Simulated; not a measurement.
# SnO: interstitial Cu, part 2 of 3

What does interstitial Cu do to the electrons of SnO (P4/nmm host)? The defect is relaxed in a supercell and its densities are compared with the perfect crystal's.

DFT PBE, scalar-relativistic, plane waves, PAW. The steps go on from the part before.

### 4 The neutral defect

File input.yaml:

```yaml
crystal:
  lattice:
    - [-7.5972, -7.5972, 0.0]
    - [7.5972, -7.5972, 0.0]
    - [0.0, 7.5972, 9.6816]
  atoms:
    - { symbol: Sn, position: [0.9303623796, 0.1914254953, 0.6228906151] }
    - { symbol: Sn, position: [0.9388149207, 0.1871354037, 0.1252595149] }
    - { symbol: Sn, position: [0.7025446148, 0.4550946101, 0.6089137389], spin: 0.2 }
    - { symbol: Sn, position: [0.9430412522, 0.6953847243, 0.1299970267] }
    - { symbol: Sn, position: [0.4028339988, 0.1554790433, 0.6199305758], spin: 0.2 }
    - { symbol: Sn, position: [0.6840927333, 0.4365288264, 0.1307105544] }
    - { symbol: Sn, position: [0.9367201482, 0.6890536507, 0.6191314416] }
    - { symbol: Sn, position: [0.434656519, 0.1873125978, 0.1204877273] }
    - { symbol: Sn, position: [0.6840828924, 0.9398318316, 0.125293928] }
    - { symbol: Sn, position: [0.1940107509, 0.4339075875, 0.6236972481] }
    - { symbol: Sn, position: [0.4346463237, 0.6916090692, 0.12547426] }
    - { symbol: Sn, position: [0.6814939366, 0.9465290325, 0.6237666979] }
    - { symbol: Sn, position: [0.187040093, 0.4366652175, 0.1250567953] }
    - { symbol: Sn, position: [0.4388943144, 0.6828409166, 0.6228050471] }
    - { symbol: Sn, position: [0.1830479823, 0.9357065879, 0.1203206398] }
    - { symbol: Sn, position: [0.1764085786, 0.9287948709, 0.6205515648] }
    - { symbol: Sn, position: [0.8228970585, 0.3113085077, 0.3705807274] }
    - { symbol: Sn, position: [0.5549105378, 0.0721185316, 0.3760533561] }
    - { symbol: Sn, position: [0.8170943435, 0.3245437974, 0.8928201555] }
    - { symbol: Sn, position: [0.5640144163, 0.0624287354, 0.8771640199] }
    - { symbol: Sn, position: [0.8099994637, 0.8155951799, 0.8761764815] }
    - { symbol: Sn, position: [0.3195960751, 0.3075444612, 0.3759911254] }
    - { symbol: Sn, position: [0.5722561867, 0.5698821295, 0.8932055847], spin: 0.2 }
    - { symbol: Sn, position: [0.8055791596, 0.8185169961, 0.3756410323] }
    - { symbol: Sn, position: [0.0500847917, 0.0605668206, 0.371069462] }
    - { symbol: Sn, position: [0.3099378398, 0.3167800988, 0.8772941577] }
    - { symbol: Sn, position: [0.5589702032, 0.5754102386, 0.3705650573] }
    - { symbol: Sn, position: [0.0608242128, 0.0627558568, 0.8739297251] }
    - { symbol: Sn, position: [0.310193769, 0.8134515687, 0.8739979583] }
    - { symbol: Sn, position: [0.0630831302, 0.5626210968, 0.8760198684] }
    - { symbol: Sn, position: [0.308216248, 0.802623735, 0.3710863909] }
    - { symbol: Sn, position: [0.0659971483, 0.5579198512, 0.3754747647] }
    - { symbol: O, position: [-0.0026869947, 0.0009369435, -0.0025528122] }
    - { symbol: O, position: [-0.0118672377, 0.0036777482, 0.5021309234] }
    - { symbol: O, position: [0.009554534, 0.5015126955, 0.5042263183] }
    - { symbol: O, position: [0.49721336, -0.0011069932, -0.0023875403] }
    - { symbol: O, position: [0.7545260237, 0.2583012588, 0.4932540307] }
    - { symbol: O, position: [-0.0007030557, 0.5037625363, 0.0028738429] }
    - { symbol: O, position: [0.4797347293, 0.0027064109, 0.4939803759] }
    - { symbol: O, position: [0.7496068346, 0.2524441527, 0.0037965202] }
    - { symbol: O, position: [0.5055171267, 0.5068574212, 0.493049619] }
    - { symbol: O, position: [0.7513990256, 0.7519472302, 0.003391625] }
    - { symbol: O, position: [0.250154464, 0.2323918671, 0.4938025914] }
    - { symbol: O, position: [0.5002014276, 0.5024541626, 0.0040862875] }
    - { symbol: O, position: [0.7494700382, 0.7622924614, 0.5044127787] }
    - { symbol: O, position: [0.2462091091, 0.2499359043, -0.0024527094] }
    - { symbol: O, position: [0.2484501515, 0.7501357686, -0.002401019] }
    - { symbol: O, position: [0.2513256701, 0.7406630507, 0.5017820243] }
    - { symbol: O, position: [0.7523481949, 0.0044882468, 0.0078479951] }
    - { symbol: O, position: [0.0074173294, 0.2535340683, 0.505179013] }
    - { symbol: O, position: [0.7334382776, 0.0072344142, 0.4942344501] }
    - { symbol: O, position: [-0.0057477228, 0.251191153, -0.004572971] }
    - { symbol: O, position: [0.7475724613, 0.5002030933, 0.4755059902] }
    - { symbol: O, position: [-0.0048626166, 0.7477073837, -0.0082757857] }
    - { symbol: O, position: [0.2494319007, 0.0021459502, 0.0016352296] }
    - { symbol: O, position: [0.5135046978, 0.2660141884, 0.5055897099], spin: 0.2 }
    - { symbol: O, position: [0.7637829622, 0.5160231048, 0.03109017] }
    - { symbol: O, position: [-0.0043096494, 0.7477857186, 0.4950395135] }
    - { symbol: O, position: [0.2240794646, -0.0232467607, 0.4824286451] }
    - { symbol: O, position: [0.4936770229, 0.2463183078, -0.0085271027] }
    - { symbol: O, position: [0.2545070486, 0.4861056061, 0.4941605846] }
    - { symbol: O, position: [0.4985965279, 0.7469360734, -0.0045654102] }
    - { symbol: O, position: [0.2521097605, 0.5051708156, 0.0078767086] }
    - { symbol: O, position: [0.5014103869, 0.7598483554, 0.5051473607] }
    - { symbol: Cu, position: [0.6038321884, 0.3567748838, 0.7150205922], spin: 0.2 }
magnetization:
  spin_polarized: true
basis:
  ecutwfc: 420
  fft_grid_basis: typed
kpoints:
  mp_grid: { grid: [1, 1, 1] }
hamiltonian:
  xc: pbe
  pseudopotentials: { kind: paw }
scf:
  occupations: { method: gaussian, width: 0.05 }
output:
  forces: true
  stress: false
  eigenvalues: true
  bader: true
  write_density: true
  volumetric_format: npy
  populations: true
```

The run is started by

```sh
$ dft run input.yaml --threads 8 --pin off --max-ram 16384MiB --backend cpu --events-out ev --progress --plain --runs-dir out
```

What it wrote:

```text
Warning: RAYON_NUM_THREADS=8 ignored (pool sized by the plan → 8); use --threads N
Engine: dft, aarch64-unknown-linux-gnu
Pseudopotentials: kind: paw
Pseudopotential: Sn, paw, valence charge 14, recommended cutoff 420 eV (normal), Sn.paw
Pseudopotential: O, paw, valence charge 6, recommended cutoff 420 eV (normal), O.paw
Pseudopotential: Cu, paw, valence charge 19, recommended cutoff 420 eV (normal), Cu.paw
Functional definition: PBE
  parameter kappa = 0.804
  parameter beta = 0.06672455060314922
  exchange = pbe_x(kappa = kappa, mu = beta*pi^2/3)
  correlation = pbe_c(beta = beta)
Crystal: 65 atoms, lattice volume = 1117.594 Å³
Basis set: ecut = 420 eV, 21881 PW (Γ), exchange–correlation on 144×144×180 points (8 copies of the dense FFT grid, shifted against one another)
Bands: 396, of which v1, the nominal top of the filled ones, is band 330 counted from 1 (329 counted from 0)
Symmetry: 1 space group operations
Space group: P1 (ITA 1), of the structure as read, at distance tolerance 1.0e-4 Å
Magnetic group: BNS 1.1 (UNI 1), of the structure as read, at distance tolerance 1.0e-4 Å
k-points: 1
Non-local potential: Sn, projectors of the file, l = 0: 2, l = 1: 2, l = 2: 2, l = 3: 2
Non-local potential: O, projectors of the file, l = 0: 2, l = 1: 2, l = 2: 1
Non-local potential: Cu, projectors of the file, l = 0: 3, l = 1: 2, l = 2: 3, l = 3: 1
PAW form: soft (Blöchl's): semilocal exchange-correlation on the pseudo side does not see the compensation charge
PAW one-centre angular grid: Sn, 590 points (default); XC on 64 Gauss nodes
PAW one-centre angular grid: O, 110 points (default); XC on 64 Gauss nodes
PAW one-centre angular grid: Cu, 590 points (default); XC on 64 Gauss nodes
Initial density: superposition of atomic densities (chi_scale 0.1, normalization cell, long waves kept (reshape's long-wave potential 0.34 eV rms))
Starting moments: Σ|m| = 1 μB on 5 of 65 sites
Initial wavefunctions: pseudopotential atomic-orbital guess
Functional: x = pbe(κ = 0.804, μ = 0.2195149727645171), c = pbe(β = 0.06672455060314922)
SCF iter   1: F=—  HF=-217569.459758 eV  |F-HF|=—  |Δ(HF+E_count)|=         —  Δρ=2.80e-2 (↑2.60e-2 ↓2.80e-2)  dr2=5.07e1  dr2_m=1.80e-1  M=0.075 μB ∫|m|=0.172 μB  β_m=0.30  ethr=3.10e-3  ⟨swp⟩=6.0  Hψ=2992  notcnv=0  defer=40
preconditioner: auto → Kerker (q_TF=auto, 2.498 Å⁻¹)  [metal: Δε(μ)=0.007 eV  Ē_g=18.230 eV  σ=0.050 eV  W_gap=0.07  n_scr=290 (ndim 8)  ℏωp=28.3 eV  f_vac=0.000  D(μ)=22.47/eV (n_scr^D=128)]
spin=Collinear: Kerker preconditioning applied to the charge; magnetization (m = ρ↑ − ρ↓) channel mixes plain (no charge-response kernel on spin).
SCF iter   2: F=—  HF=-217564.070081 eV  |F-HF|=—  |Δ(HF+E_count)|=    5.39e0  Δρ=1.86e-2 (↑1.80e-2 ↓1.86e-2)  dr2=2.81e1  dr2_m=9.04e-2  M=0.081 μB ∫|m|=0.160 μB  β_m=0.30  ethr=3.10e-3  ⟨swp⟩=3.0  Hψ=1115  notcnv=0  defer=114
SCF iter   3: F=—  HF=-217558.464662 eV  |F-HF|=—  |Δ(HF+E_count)|=    5.61e0  Δρ=7.69e-3 (↑7.59e-3 ↓7.69e-3)  dr2=6.04e0  dr2_m=4.65e-2  M=0.085 μB ∫|m|=0.148 μB  β_m=0.30  ethr=3.10e-3  ⟨swp⟩=3.0  Hψ=1586  notcnv=0  defer=114
[... 6 lines left out ...]
spin-set hold released at iteration 8 (site moments contracting): the magnetisation degrees of freedom join the quasi-Newton model from the next iteration; the mixer history was flushed
[... 11 lines left out ...]
SCF iter  20: F=—  HF=-217557.105525 eV  |F-HF|=—  |Δ(HF+E_count)|=   1.25e-6  Δρ=1.76e-6 (↑1.64e-6 ↓1.76e-6)  dr2=1.26e-7  dr2_m=3.46e-9  M=0.930 μB ∫|m|=1.090 μB  β_m=0.68  ethr=1.52e-11  ⟨swp⟩=14.0  Hψ=4560  notcnv=0
SCF iter  21: F=—  HF=-217557.105525 eV  |F-HF|=—  |Δ(HF+E_count)|=   1.31e-9  Δρ=7.04e-7 (↑5.73e-7 ↓7.04e-7)  dr2=1.87e-8  dr2_m=1.96e-9  M=0.930 μB ∫|m|=1.090 μB  β_m=0.84  ethr=1.52e-11  ⟨swp⟩=3.5  Hψ=1713  notcnv=0
SCF iter  22: F=-217557.105525 eV  HF=-217557.105525 eV  |F-HF|=3.73e-9  |Δ(HF+E_count)|=   9.72e-9  Δρ=3.45e-7 (↑3.39e-7 ↓3.45e-7)  dr2=6.37e-9  dr2_m=2.75e-10  M=0.930 μB ∫|m|=1.091 μB  ethr=2.84e-12  ⟨swp⟩=3.0  Hψ=1565  notcnv=0
[... 119 lines left out ...]
    21     Sn     13.1801     0.0219
    22     Sn     13.1786     0.0147
    23     Sn     13.1926     0.0303
    24     Sn     13.1940     0.0281
    25     Sn     13.1844     0.0251
    26     Sn     13.1910     0.0285
    27     Sn     13.1968     0.0280
    28     Sn     13.1968     0.0280
    29     Sn     13.1898     0.0245
    30     Sn     13.1938     0.0279
    31     Sn     13.1925     0.0301
    32      O      6.7489     0.0060
    33      O      6.7491     0.0055
    34      O      6.7488     0.0053
    35      O      6.7486     0.0061
    36      O      6.7500     0.0053
    37      O      6.7476     0.0052
    38      O      6.7508     0.0054
    39      O      6.7483     0.0048
    40      O      6.7500     0.0053
    41      O      6.7476     0.0052
    42      O      6.7508     0.0054
    43      O      6.7483     0.0048
    44      O      6.7488     0.0053
    45      O      6.7487     0.0061
    46      O      6.7488     0.0060
    47      O      6.7490     0.0055
    48      O      6.7489    -0.0018
    49      O      6.7492    -0.0019
    50      O      6.7504    -0.0019
    51      O      6.7415    -0.0016
    52      O      6.7429    -0.0016
    53      O      6.7512    -0.0019
    54      O      6.7505    -0.0022
    55      O      6.7931    -0.0014
    56      O      6.7653    -0.0015
    57      O      6.7500    -0.0022
    58      O      6.7401    -0.0017
    59      O      6.7531    -0.0020
    60      O      6.7504    -0.0019
    61      O      6.7415    -0.0016
    62      O      6.7489    -0.0018
    63      O      6.7492    -0.0019
    64     Cu     18.4602     0.0074
  spilling = 0.003562 (of n_electrons = 659.000000)
--- Bader charges: 65 sites ---
  site symbol  charge [e]  shift [e]    m [muB]
     0     Sn      1.2351     0.0022     0.0252
     1     Sn      1.2364     0.0021     0.0278
     2     Sn      1.3033     0.0043     0.0161
     3     Sn      1.2517     0.0023     0.0250
     4     Sn      1.2529     0.0050     0.0191
     5     Sn      1.2485     0.0022     0.0235
     6     Sn      1.2243     0.0022     0.0241
     7     Sn      1.2382     0.0022     0.0311
     8     Sn      1.2362     0.0022     0.0297
     9     Sn      1.2337     0.0022     0.0245
    10     Sn      1.2360     0.0021     0.0277
    11     Sn      1.2338     0.0022     0.0245
    12     Sn      1.2365     0.0022     0.0298
    13     Sn      1.2347     0.0022     0.0253
    14     Sn      1.2408     0.0023     0.0298
    15     Sn      1.2196     0.0023     0.0266
    16     Sn      1.2400     0.0024     0.0292
    17     Sn      1.2480     0.0024     0.0230
    18     Sn      1.3874     0.0049     0.0146
    19     Sn      1.2448     0.0023     0.0260
    20     Sn      1.2426     0.0021     0.0249
    21     Sn      1.2484     0.0024     0.0228
    22     Sn      1.3889     0.0050     0.0146
    23     Sn      1.2344     0.0022     0.0319
    24     Sn      1.2357     0.0022     0.0291
    25     Sn      1.2450     0.0023     0.0260
    26     Sn      1.2399     0.0024     0.0293
    27     Sn      1.2339     0.0020     0.0285
    28     Sn      1.2339     0.0020     0.0284
    29     Sn      1.2423     0.0021     0.0249
    30     Sn      1.2359     0.0022     0.0289
    31     Sn      1.2348     0.0022     0.0317
    32      O     -1.2540     0.0024     0.0076
    33      O     -1.2515     0.0023     0.0070
    34      O     -1.2522     0.0022     0.0067
    35      O     -1.2537     0.0024     0.0078
    36      O     -1.2501     0.0024     0.0069
    37      O     -1.2499     0.0025     0.0068
    38      O     -1.2497     0.0022     0.0070
    39      O     -1.2504     0.0025     0.0061
    40      O     -1.2501     0.0024     0.0069
    41      O     -1.2499     0.0025     0.0068
    42      O     -1.2497     0.0022     0.0070
    43      O     -1.2504     0.0025     0.0062
    44      O     -1.2522     0.0022     0.0067
    45      O     -1.2539     0.0024     0.0078
    46      O     -1.2539     0.0024     0.0076
    47      O     -1.2514     0.0023     0.0070
    48      O     -1.2505     0.0024    -0.0012
    49      O     -1.2506     0.0026    -0.0013
    50      O     -1.2531     0.0024    -0.0013
    51      O     -1.2454     0.0026    -0.0010
    52      O     -1.2504     0.0032    -0.0010
    53      O     -1.2519     0.0022    -0.0012
    54      O     -1.2533     0.0022    -0.0015
    55      O     -1.2081     0.0030    -0.0009
    56      O     -1.2586     0.0025    -0.0009
    57      O     -1.2574     0.0027    -0.0016
    58      O     -1.2493     0.0034    -0.0011
    59      O     -1.2534     0.0022    -0.0013
    60      O     -1.2531     0.0024    -0.0013
    61      O     -1.2454     0.0026    -0.0010
    62      O     -1.2505     0.0024    -0.0012
    63      O     -1.2506     0.0026    -0.0013
    64     Cu      0.0067     0.0022     0.0134
  estimated error of the sums over rays = 5.2e-4 e
```

It took 1.8 min on 8 threads of Arm Neoverse V1, shared host; peak memory 2.7 GiB.

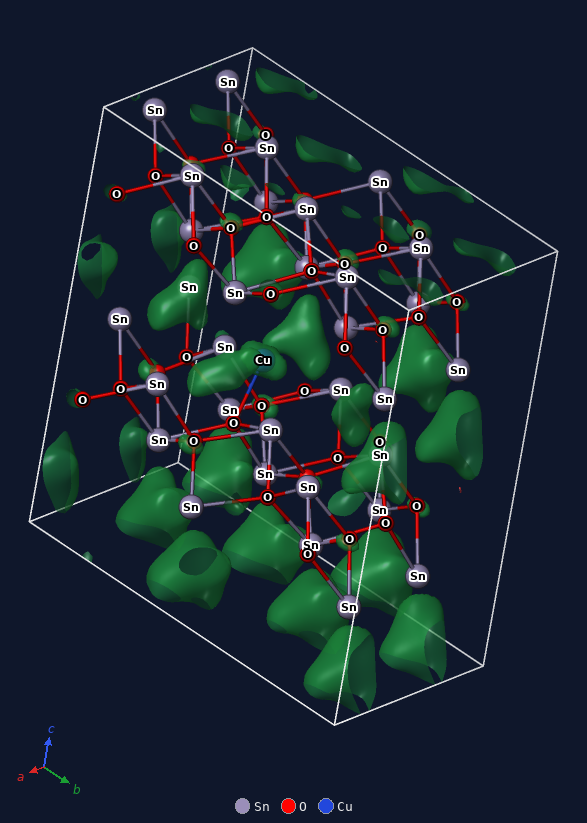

Spin density (up less down): green surfaces at +0.004 and red ones at −0.004 e/Å³, in the supercell (defect at the centre) seen slightly off an axis.

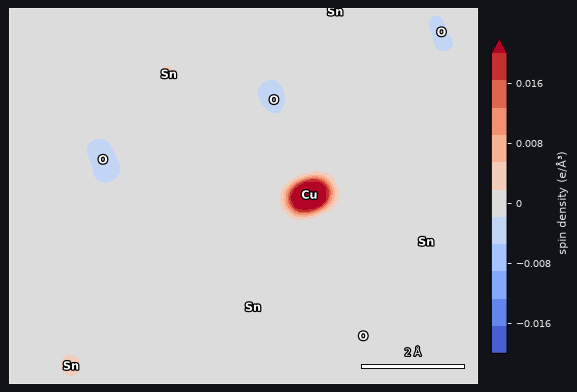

Also shown: a map on a plane through the defect site (centre) and two of its neighbours.

**How large is the moment, and where does it sit?**

The supercell carries 0.9 μB.
The unpaired spin is spread through the supercell, as for a shallow or band-like state: about 15 % lies on the atoms within 3.2 Å of the site, which are 15 % of all atoms.

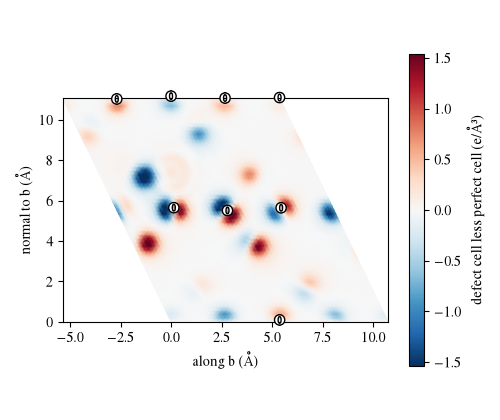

Density of the defect cell less that of the perfect one in a lattice plane of the grid's cell (edges 10.74 and 12.31 Å, at 0.500 of the third edge), which holds O; moved atoms show as pairs of gain and loss.

### 5 Energy-resolved densities of the defect cell

Changes to input.yaml since step 4:

```diff
@@ -8,5 +8,5 @@
     - { symbol: Sn, position: [0.9388149207, 0.1871354037, 0.1252595149] }
-    - { symbol: Sn, position: [0.7025446148, 0.4550946101, 0.6089137389], spin: 0.2 }
+    - { symbol: Sn, position: [0.7025446148, 0.4550946101, 0.6089137389] }
     - { symbol: Sn, position: [0.9430412522, 0.6953847243, 0.1299970267] }
-    - { symbol: Sn, position: [0.4028339988, 0.1554790433, 0.6199305758], spin: 0.2 }
+    - { symbol: Sn, position: [0.4028339988, 0.1554790433, 0.6199305758] }
     - { symbol: Sn, position: [0.6840927333, 0.4365288264, 0.1307105544] }
@@ -28,3 +28,3 @@
     - { symbol: Sn, position: [0.3195960751, 0.3075444612, 0.3759911254] }
-    - { symbol: Sn, position: [0.5722561867, 0.5698821295, 0.8932055847], spin: 0.2 }
+    - { symbol: Sn, position: [0.5722561867, 0.5698821295, 0.8932055847] }
     - { symbol: Sn, position: [0.8055791596, 0.8185169961, 0.3756410323] }
@@ -61,3 +61,3 @@
     - { symbol: O, position: [0.2494319007, 0.0021459502, 0.0016352296] }
-    - { symbol: O, position: [0.5135046978, 0.2660141884, 0.5055897099], spin: 0.2 }
+    - { symbol: O, position: [0.5135046978, 0.2660141884, 0.5055897099] }
     - { symbol: O, position: [0.7637829622, 0.5160231048, 0.03109017] }
@@ -70,3 +70,3 @@
     - { symbol: O, position: [0.5014103869, 0.7598483554, 0.5051473607] }
-    - { symbol: Cu, position: [0.6038321884, 0.3567748838, 0.7150205922], spin: 0.2 }
+    - { symbol: Cu, position: [0.6038321884, 0.3567748838, 0.7150205922], spin: 0.01 }
 magnetization:
@@ -83,2 +83,3 @@
   occupations: { method: gaussian, width: 0.05 }
+  n_extra_bands: 23
 output:
@@ -87,5 +88,24 @@
   eigenvalues: true
-  bader: true
-  write_density: true
+  bader: false
+  write_density: false
   volumetric_format: npy
   populations: true
+  band_densities:
+    - { e_range: [-0.25, 0.25] }
+    - { e_range: [-1.2, 0.0] }
+    - { e_range: [0.0, 1.2] }
+    - { e_range: [-0.09, 0.09] }
+    - { e_range: [0.27, 0.34] }
+    - { e_range: [-0.35, -0.28] }
+    - { e_range: [-1.29, -0.94] }
+  dos:
+    e_range: [-30, 8]
+    de: 0.02
+    method: { smearing: { sigma: 0.03, scheme: gaussian } }
+    projected: { site_lists: { Cu: [Cu], O: [O], Sn: [Sn] } }
+checkpoint:
+  read: start.run
+  write: ck
+  compress: false
+  write_wavefunctions: false
+  write_every: 100000
```

The run is started by

```sh
$ dft run input.yaml --threads 8 --pin off --max-ram 16384MiB --backend cpu --events-out ev --progress --plain --runs-dir out
```

What it wrote, cut to the lines that bear on the results:

```text
Warning: the band count 353 (scf.n_extra_bands) hosts the net moment |M| = 0.0100 μB (N_el = 659) but caps the reachable moment at 2·n_bands − N_el = 47.0000 μB, below the 396 bands that the automatic rule leaves for it — a moment growing past the seed, or the majority channel's smearing [...]
Warning: checkpoint.read: spin seed differs: saved cb356ed3257c…, current 6e254c1d6769…; the loaded state replaces the seed-built initial guess (but the starting_ns of a DFT+U solve that opens without the state's occupation matrices), so the run may converge into the producing seed's [...]
Warning: RAYON_NUM_THREADS=8 ignored (pool sized by the plan → 8); use --threads N
[...]
    63      O      6.7492    -0.0019
    64     Cu     18.4602     0.0074
  spilling = 0.003562 (of n_electrons = 659.000000)
--- Band densities, each state counted as filled ---
  window                                       electrons  max residual (eV)  cut levels
  e_range: [-0.25, 0.25]             1.000000 + 1.000000             3.7e-6           0
  e_range: [-1.2, 0]                 8.000000 + 7.000000             3.6e-6           0
  e_range: [0, 1.2]                  1.000000 + 2.000000             3.7e-6           0
  e_range: [-0.09, 0.09]             1.000000 + 1.000000             3.7e-6           0
  e_range: [0.27, 0.34]              1.000000 + 1.000000             1.7e-6           0
  e_range: [-0.35, -0.28]            1.000000 + 1.000000             2.5e-6           0
  e_range: [-1.29, -0.94]            8.000000 + 8.000000             3.3e-6           0
```

Run time: 31 s. Hardware: 8 threads of Arm Neoverse V1, shared host; peak memory 3.8 GiB.

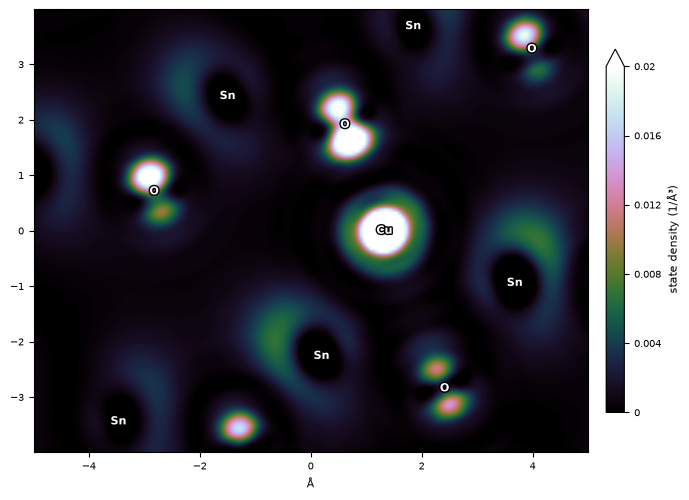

Density of the Kohn–Sham states between +0.27 and +0.34 eV from the Fermi level, scaled to one electron: a map on a plane through the defect site (centre) and two of its neighbours.

**Describe this state.**

The state is spread through the supercell, as for a shallow or band-like state: about 20 % lies on the atoms within 3.2 Å of the site, which are 15 % of all atoms.
Its character is Sn 5s (45 %), O 2p (35 %) and Sn 5p (15 %).
The window holds 2 spin-orbitals, empty.
The perfect supercell's gap is 0.1 eV at this level.

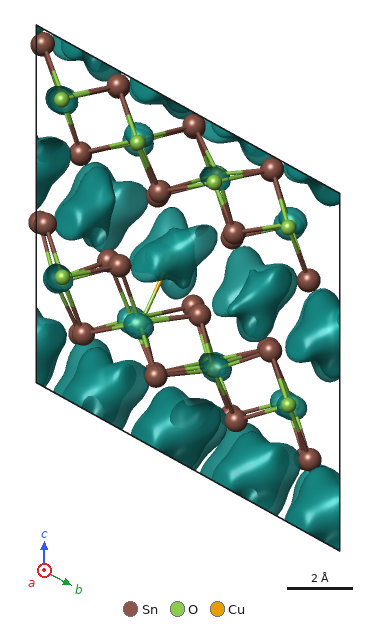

Density of the Kohn–Sham states between −0.09 and +0.09 eV from the Fermi level, scaled to one electron: teal surface at 0.003 1/Å³, in the supercell (defect at the centre) seen along the a axis.

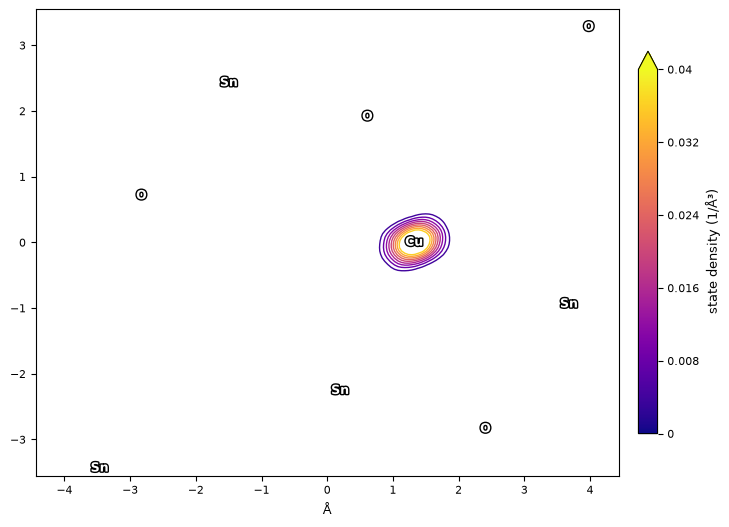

Also shown: a map on a plane through the defect site (centre) and two of its neighbours.

**Describe this state.**

The state is spread through the supercell, as for a shallow or band-like state: about 15 % lies on the atoms within 3.2 Å of the site, which are 15 % of all atoms. Its character is Sn 5p (85 %) and O 2s (15 %). The window holds 2 spin-orbitals, partly filled. The perfect supercell's gap is 0.1 eV at this level.

[end of part 2 of 3]
